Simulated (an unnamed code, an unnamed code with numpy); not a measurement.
# RbLuS2: photoexcited carriers and the lattice, part 2 of 2

What does a dense electron–hole plasma do to the lattice of RbLuS2?

unnamed code; DFT PBEsol, scalar-relativistic, plane waves, PAW.

So far. Step 3 (Ground state, excited electrons 0 e/cell): At this level the gap is 2.20 eV on the k-mesh of the self-consistent run, which can miss the band edges.

## (4) Phonons, excited electrons 0 e/cell

The force constants come from forces on displaced atoms.

Contents of input.yaml:

```yaml
crystal:
  lattice:
    - [1.9954998884, 1.1521022311, 7.6126670252]
    - [-1.9954998884, 1.1521022311, 7.6126670252]
    - [0.0, -2.3042049622, 7.6126669496]
  atoms:
    - { symbol: Rb, position: [1.0, 0.0, 0.0] }
    - { symbol: Lu, position: [0.5, 0.5, 0.5] }
    - { symbol: S, position: [0.2292711964, 0.2292711964, 0.2292711964] }
    - { symbol: S, position: [0.7707288036, 0.7707288036, 0.7707288036] }
kpoints:
  mp_grid: { grid: [12, 12, 12] }
hamiltonian:
  xc: pbesol
scf:
  occupations: { method: fermi_dirac, width: 0.1 }
  n_extra_bands: 10
output:
  eigenvalues: true
phonons:
  method: fd
  supercell: [1, 1, 1]
```

Run with:

```
> dft run input.yaml --threads 4 --pin off --max-ram 8192MiB --backend cpu --events-out ev --progress --plain --runs-dir out
```

Numbers of over 12 decimals in the logs are rounded to 6 here.

What it wrote:

```text
[...]
Crystal: 4 atoms, lattice volume = 105.010 Å³
Basis set: ecut = 420 eV, 2065 PW (Γ), exchange–correlation on 108×108×108 points (8 copies of the dense FFT grid, shifted against one another)
Bands: 33, of which v1, the nominal top of the filled ones, is band 23 counted from 1 (22 counted from 0)
Symmetry: 12 space group operations
k-points: 189 of 1728
[...]
SCF iter   1: F=—  HF=-19605.678735 eV  |F-HF|=—  |Δ(HF+E_count)|=         —  Δρ=4.44e-3  dr2=3.88e-2  ethr=1.77e-3  ⟨swp⟩=8.0  Hψ=33131  notcnv=0  defer=79
[...]
SCF iter  11: F=-19605.665758 eV  HF=-19605.665758 eV  |F-HF|=3.64e-12  |Δ(HF+E_count)|=  4.00e-11  Δρ=6.81e-8  dr2=7.40e-12  ethr=1.00e-12  ⟨swp⟩=12.9  Hψ=38804  notcnv=0
SCF 1 converged in 11 iterations: F = -19605.665758 eV  dr2 = 7.40e-12
[...]
Symmetry: 2 space group operations
k-points: 476 of 1728 (time reversal used)
[...]
SCF iter   8: F=-19605.665753 eV  HF=-19605.665753 eV  |F-HF|=0.00e0  |Δ(HF+E_count)|=  1.09e-11  Δρ=2.12e-8  dr2=7.45e-13  ethr=1.00e-12  ⟨swp⟩=7.7  Hψ=82963  notcnv=0
SCF 2 converged in 8 iterations: F = -19605.665753 eV  dr2 = 7.45e-13
[...]
SCF iter   9: F=-19605.665739 eV  HF=-19605.665739 eV  |F-HF|=3.64e-12  |Δ(HF+E_count)|=  1.09e-11  Δρ=3.25e-8  dr2=1.56e-12  ethr=1.00e-12  ⟨swp⟩=8.0  Hψ=83513  notcnv=0
SCF 3 converged in 9 iterations: F = -19605.665739 eV  dr2 = 1.56e-12
[...]
SCF iter   8: F=-19605.665744 eV  HF=-19605.665744 eV  |F-HF|=0.00e0  |Δ(HF+E_count)|=  1.46e-11  Δρ=3.78e-8  dr2=2.39e-12  ethr=1.00e-12  ⟨swp⟩=8.0  Hψ=87190  notcnv=0
SCF 4 converged in 8 iterations: F = -19605.665744 eV  dr2 = 2.39e-12
[...]
SCF iter   5: F=-19605.665744 eV  HF=-19605.665744 eV  |F-HF|=0.00e0  |Δ(HF+E_count)|=  1.46e-11  Δρ=2.78e-8  dr2=9.71e-13  ethr=1.00e-12  ⟨swp⟩=7.7  Hψ=85937  notcnv=0
SCF 5 converged in 5 iterations: F = -19605.665744 eV  dr2 = 9.71e-13
SCF converged after 11 iterations
Free energy (F): -19605.665758 eV
[...]
Internal energy: -19605.665756 eV  (E = F + TS)
E sigma→0 (E₀):  -19605.665757 eV
Entropy (-TS):   -0.000002 eV (-0.001 meV/atom)
Fermi energy:    8.133504 eV
[...]
--- Forces (eV/Å), atoms counted from 1 ---
  atom   1  Rb    -0.00000000    -0.00000000     0.00000000
  atom   2  Lu     0.00000000     0.00000000     0.00000000
  atom   3  S      0.00000000    -0.00000000     0.00001961
  atom   4  S     -0.00000000     0.00000000    -0.00001961
  max |Σ_I F_I| component: 1.40e-28 eV/Å
--- Band table (eV; the first three rows and the last of 189) ---
  k-point 0: bands = [... 19 lower, 5.2422, 6.7454, 7.0035, 7.0035, 10.0418, 10.5916, 10.6515, 10.6515, ... 6 higher]
  k-point 1: bands = [... 19 lower, 5.2694, 6.6380, 6.7609, 6.9056, 10.2381, 10.5342, 10.8132, 10.9091, ... 6 higher]
  k-point 2: bands = [... 19 lower, 5.3404, 5.9195, 6.6728, 6.7402, 10.2985, 10.6655, 11.2129, 11.5235, ... 6 higher]
  k-point 188: bands = [... 19 lower, 5.2804, 5.9131, 6.9119, 6.9119, 10.6514, 10.7180, 10.7180, 10.9233, ... 6 higher]
--- Phonons: 4 displaced members + reference (amplitude 0.0025 Å, Σ member SCF iterations 30) ---
  symmetry images taken by strict's conditions (phonons.symmetry_images: auto; settled by no image being taken that strict refuses)
  ASR residual: 3.321e-4 → 0.000e0 eV/Å²; symmetrization residual: 1.321e-4 eV/Å²
  largest component of a force at the reference: 2.0e-5 eV/Å
  ASR residual per site (eV/Å²): 7.27e-5 3.32e-4 5.20e-5 5.20e-5
  Γ frequencies (cm⁻¹): 0.00 0.00 0.00 65.45 65.45 109.52 165.11 165.11 208.47 208.47 227.96 268.51
  density of states and harmonic sums: on the 18×18×18 q-mesh, interpolated from the force constants of a 1×1×1 supercell (no non-analytic term)
  largest difference from the sums on the solved wave vectors: F 6.20e-1 eV, S 8.78e-4 and C_V 2.58e-4 eV/K
  zero-point energy: 0.102934 eV/cell   skipped modes (ω ≤ 0): 3   left out of the sums: 4.29e-5 of the cell's modes: C_V's classical limit lies that fraction below 3 k_B per atom; for a crystal, a wire or a layer, F and S can be off by more, and a phonons.interpolated_qmesh denser along its periods is the remedy for the sampling
```

Elapsed: 2.4 min, on 4 threads of Arm Neoverse V2, shared host; peak memory 1.6 GiB; 9.3 min of CPU time.

This step gave:

| Item | Value |
| --- | --- |
| point group | -3m |

## (5) Self-consistent run, excited carriers

input.yaml, as its differences from that of step 4:

```diff
@@ -15,8 +15,8 @@
 scf:
-  occupations: { method: fermi_dirac, width: 0.1 }
+  occupations: { method: fermi_dirac, width: 0.1, conduction_electrons: 0.04 }
   n_extra_bands: 10
 output:
+  forces: true
+  stress: true
   eigenvalues: true
-phonons:
-  method: fd
-  supercell: [1, 1, 1]
+  populations: true
```

What it wrote:

```text
[...]
Crystal: 4 atoms, lattice volume = 105.010 Å³
Basis set: ecut = 420 eV, 2065 PW (Γ), FFT grids on a1−a3, a2−a3, a3, exchange–correlation on 54×54×108 points (8 copies of the dense FFT grid, shifted against one another)
Bands: 34, of which v1, the nominal top of the filled ones, is band 23 counted from 1 (22 counted from 0)
Symmetry: 12 space group operations
[...]
k-point 2: bands = [... 19 lower, 5.3231, 5.9015, 6.6519, 6.7210, 10.2982, 10.6626, 11.2133, 11.5196, ... 7 higher]
  k-point 188: bands = [... 19 lower, 5.2634, 5.8983, 6.8899, 6.8899, 10.6499, 10.7194, 10.7194, 10.9175, ... 7 higher]
--- Löwdin populations: 4 sites ---
  site symbol       q [e]
     0     Rb      8.2482
     1     Lu     24.4347
     2      S      6.5820
     3      S      6.5820
  spilling = 0.003329 (of n_electrons = 46.000000)
[key lines of the parts left out:]
SCF converged after 12 iterations
Free energy (F): -19605.585746 eV
Fermi energy:    8.133700 (holes 7.014512, electrons 9.252887) eV
P = ⅓ Tr σ = -1.8119 GPa (-18.119 kbar)
```

Wall time 15 s (4 threads); peak memory 0.72 GiB; 57 s of CPU time.

## (6) Phonons, excited electrons 0.04 e/cell

input.yaml, as its differences from that of step 5:

```diff
@@ -18,5 +18,5 @@
 output:
-  forces: true
-  stress: true
   eigenvalues: true
-  populations: true
+phonons:
+  method: fd
+  supercell: [1, 1, 1]
```

What it wrote:

```text
[...]
Crystal: 4 atoms, lattice volume = 105.010 Å³
Basis set: ecut = 420 eV, 2065 PW (Γ), exchange–correlation on 108×108×108 points (8 copies of the dense FFT grid, shifted against one another)
Bands: 34, of which v1, the nominal top of the filled ones, is band 23 counted from 1 (22 counted from 0)
Symmetry: 12 space group operations
k-points: 189 of 1728
[...]
k-point 2: bands = [... 19 lower, 5.3231, 5.9015, 6.6518, 6.7210, 10.2982, 10.6626, 11.2133, 11.5195, ... 7 higher]
  k-point 188: bands = [... 19 lower, 5.2633, 5.8983, 6.8899, 6.8899, 10.6499, 10.7193, 10.7193, 10.9175, ... 7 higher]
[...]
ASR residual: 6.776e-4 → 0.000e0 eV/Å²; symmetrization residual: 2.844e-4 eV/Å²
  largest component of a force at the reference: 8.2e-3 eV/Å
  ASR residual per site (eV/Å²): 6.78e-4 4.21e-4 1.87e-4 1.87e-4
[...]
[key lines of the parts left out:]
SCF converged after 15 iterations
Free energy (F): -19605.585746 eV
Fermi energy:    8.133679 (holes 7.014506, electrons 9.252851) eV
```

It took 2.4 min on 4 threads; peak memory 1.6 GiB; 9.4 min of CPU time.

## (7) Self-consistent run, excited carriers

input.yaml, the sections that differ from step 6:

```yaml
scf:
  occupations: { method: fermi_dirac, width: 0.1, conduction_electrons: 0.16 }
  n_extra_bands: 10
output:
  forces: true
  stress: true
  eigenvalues: true
  populations: true
# crystal, kpoints, hamiltonian: as in step 6
# phonons: removed
```

What it wrote:

```text
[...]
Crystal: 4 atoms, lattice volume = 105.010 Å³
Basis set: ecut = 420 eV, 2065 PW (Γ), FFT grids on a1−a3, a2−a3, a3, exchange–correlation on 54×54×108 points (8 copies of the dense FFT grid, shifted against one another)
Bands: 34, of which v1, the nominal top of the filled ones, is band 23 counted from 1 (22 counted from 0)
Symmetry: 12 space group operations
[...]
k-point 2: bands = [... 19 lower, 5.2773, 5.8534, 6.5954, 6.6640, 10.3025, 10.6521, 11.2204, 11.5132, ... 7 higher]
  k-point 188: bands = [... 19 lower, 5.2182, 5.8533, 6.8298, 6.8298, 10.6507, 10.7295, 10.7295, 10.8978, ... 7 higher]
--- Löwdin populations: 4 sites ---
  site symbol       q [e]
     0     Rb      8.2522
     1     Lu     24.4869
     2      S      6.5483
     3      S      6.5483
  spilling = 0.003572 (of n_electrons = 46.000000)
[key lines of the parts left out:]
SCF converged after 12 iterations
Free energy (F): -19605.284959 eV
Fermi energy:    8.130736 (holes 6.778142, electrons 9.483331) eV
P = ⅓ Tr σ = -2.0501 GPa (-20.501 kbar)
```

Wall time 15 s (4 threads); peak memory 0.73 GiB; 60 s of CPU time.

## (8) Phonons, excited electrons 0.16 e/cell

input.yaml, as its differences from that of step 7:

```diff
@@ -18,5 +18,5 @@
 output:
-  forces: true
-  stress: true
   eigenvalues: true
-  populations: true
+phonons:
+  method: fd
+  supercell: [1, 1, 1]
```

What it wrote:

```text
[...]
Crystal: 4 atoms, lattice volume = 105.010 Å³
Basis set: ecut = 420 eV, 2065 PW (Γ), exchange–correlation on 108×108×108 points (8 copies of the dense FFT grid, shifted against one another)
Bands: 34, of which v1, the nominal top of the filled ones, is band 23 counted from 1 (22 counted from 0)
Symmetry: 12 space group operations
k-points: 189 of 1728
[...]
k-point 2: bands = [... 19 lower, 5.2772, 5.8533, 6.5954, 6.6639, 10.3025, 10.6521, 11.2203, 11.5131, ... 7 higher]
  k-point 188: bands = [... 19 lower, 5.2182, 5.8533, 6.8298, 6.8298, 10.6507, 10.7294, 10.7294, 10.8978, ... 7 higher]
[...]
ASR residual: 6.633e-4 → 0.000e0 eV/Å²; symmetrization residual: 8.266e-5 eV/Å²
  largest component of a force at the reference: 2.3e-2 eV/Å
  ASR residual per site (eV/Å²): 4.03e-4 6.63e-4 1.28e-4 1.28e-4
[...]
[key lines of the parts left out:]
SCF converged after 15 iterations
Free energy (F): -19605.284959 eV
Fermi energy:    8.130704 (holes 6.778115, electrons 9.483292) eV
```

Elapsed: 2.6 min, on 4 threads; peak memory 1.6 GiB.

## (9) Self-consistent run, excited carriers

input.yaml, the sections that differ from step 8:

```yaml
scf:
  occupations: { method: fermi_dirac, width: 0.1, conduction_electrons: 0.4 }
  n_extra_bands: 10
output:
  forces: true
  stress: true
  eigenvalues: true
  populations: true
# crystal, kpoints, hamiltonian: as in step 8
# phonons: removed
```

What it wrote:

```text
[...]
Crystal: 4 atoms, lattice volume = 105.010 Å³
Basis set: ecut = 420 eV, 2065 PW (Γ), FFT grids on a1−a3, a2−a3, a3, exchange–correlation on 54×54×108 points (8 copies of the dense FFT grid, shifted against one another)
Bands: 34, of which v1, the nominal top of the filled ones, is band 23 counted from 1 (22 counted from 0)
Symmetry: 12 space group operations
[...]
k-point 2: bands = [... 19 lower, 5.1986, 5.7693, 6.4956, 6.5524, 10.3230, 10.6274, 11.2484, 11.5140, ... 7 higher]
  k-point 188: bands = [... 19 lower, 5.1410, 5.7631, 6.7224, 6.7224, 10.6645, 10.7641, 10.7641, 10.8543, ... 7 higher]
--- Löwdin populations: 4 sites ---
  site symbol       q [e]
     0     Rb      8.2591
     1     Lu     24.5905
     2      S      6.4818
     3      S      6.4818
  spilling = 0.004059 (of n_electrons = 46.000000)
[key lines of the parts left out:]
SCF converged after 11 iterations
Free energy (F): -19604.571176 eV
Fermi energy:    8.129095 (holes 6.524474, electrons 9.733717) eV
P = ⅓ Tr σ = -2.4182 GPa (-24.182 kbar)
```

It took 15 s on 4 threads; peak memory 0.73 GiB; 59 s of CPU time.

## (10) Phonons, excited electrons 0.4 e/cell

input.yaml, as its differences from that of step 9:

```diff
@@ -18,5 +18,5 @@
 output:
-  forces: true
-  stress: true
   eigenvalues: true
-  populations: true
+phonons:
+  method: fd
+  supercell: [1, 1, 1]
```

What it wrote:

```text
[...]
Crystal: 4 atoms, lattice volume = 105.010 Å³
Basis set: ecut = 420 eV, 2065 PW (Γ), exchange–correlation on 108×108×108 points (8 copies of the dense FFT grid, shifted against one another)
Bands: 34, of which v1, the nominal top of the filled ones, is band 23 counted from 1 (22 counted from 0)
Symmetry: 12 space group operations
k-points: 189 of 1728
[...]
k-point 2: bands = [... 19 lower, 5.1985, 5.7693, 6.4956, 6.5524, 10.3229, 10.6273, 11.2483, 11.5139, ... 7 higher]
  k-point 188: bands = [... 19 lower, 5.1409, 5.7630, 6.7223, 6.7223, 10.6644, 10.7640, 10.7640, 10.8543, ... 7 higher]
[...]
ASR residual: 1.292e-3 → 0.000e0 eV/Å²; symmetrization residual: 6.083e-4 eV/Å²
  largest component of a force at the reference: 2.7e-2 eV/Å
  ASR residual per site (eV/Å²): 9.00e-4 1.29e-3 1.33e-4 1.33e-4
[...]
[key lines of the parts left out:]
SCF converged after 14 iterations
Free energy (F): -19604.571176 eV
Fermi energy:    8.129029 (holes 6.524424, electrons 9.733635) eV
```

Run time: 2.5 min. Hardware: 4 threads; peak memory 1.6 GiB.

## (11) The series

This step: DFT PBEsol, scalar-relativistic, plane waves, PAW (unnamed code with numpy post-processing).

At the cell of the ground state; adiabatic phonons, no LO-TO term. Series, by row:

| x electrons a cell held in the conduction bands (e/cell) | carriers (cm^-3) | pressure change (GPa) | gap between the band sets (eV) | Fermi level - valence top (eV) | largest force component (eV/Å) | highest Γ mode (cm⁻¹) | lowest optical Γ mode (cm⁻¹) | lowest mode off Γ (cm⁻¹) |
| --- | --- | --- | --- | --- | --- | --- | --- | --- |
| 0 | 0 | 0 | 2.197 | - | 0 | 268.5 | 65.5 | - |
| 0.04 | 3.81e20 | -0.095 | 2.218 | - | 0.0082 | 266.9 | 66.1 | - |
| 0.16 | 1.52e21 | -0.333 | 2.277 | - | 0.0232 | 262 | 67.5 | - |
| 0.4 | 3.81e21 | -0.701 | 2.389 | - | 0.0266 | 252 | 69.2 | - |

Frequency against x electrons a cell held in the conduction bands:

| x electrons a cell held in the conduction bands (e/cell) | highest Γ mode (cm⁻¹) | lowest optical Γ mode (cm⁻¹) |
| --- | --- | --- |
| 0.000 | 268 | 65.5 |
| 0.040 | 267 | 66.1 |
| 0.160 | 262 | 67.5 |
| 0.400 | 252 | 69.2 |

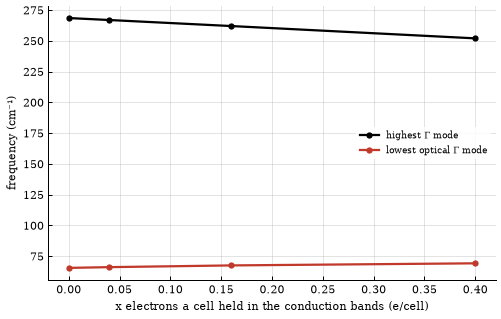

Frequency, plotted against x electrons a cell held in the conduction bands.

## (12) Outcome

| Item | Value |
| --- | --- |
| x electrons a cell held in the conduction bands (e/cell), first and last | 0 and 0.4 |
| carriers (cm^-3), first and last | 0 and 3.81e21 |
| pressure change (GPa), first and last | 0 and -0.701 |
| gap between the band sets (eV), first and last | 2.197 and 2.389 |
| largest force component (eV/Å), first and last | 0 and 0.0266 |
| highest Γ mode (cm⁻¹), first and last | 268.5 and 252 |
| lowest optical Γ mode (cm⁻¹), first and last | 65.5 and 69.2 |

What this shows: With 0.4 excited electrons a cell the highest zone-centre frequency falls by 6.1 %. The highest zone-centre frequency goes from 268 to 252 cm⁻¹ at the last point. At the last point the carriers lower the mean pressure on the clamped cell by 0.7 GPa. Frequencies are ranked by size, not followed by pattern, so where modes cross a single mode can soften far more than these figures show. In the members of the series only the zone centre was solved for the phonons. The ions stay at their ground-state places. The gap column is the Kohn–Sham value and leaves out the change in screened exchange among the carriers. Electrons and holes keep separate Fermi levels, as after a light pulse and before recombination. Spin–orbit coupling is left out, which can shift and split bands of the heavier elements.

[Launcher and loader lines and one remark on files are left out of these logs.]

[Logs are printed without paths, hosts, clocks, repeated set-up lines and the standing remarks that a program may print on its own settings, such as how far it seeks lower states.]

[Hosts, paths, dates, database ids (printed as entryN), source tags and the programs' standing remarks are cut or masked in the printed files.]
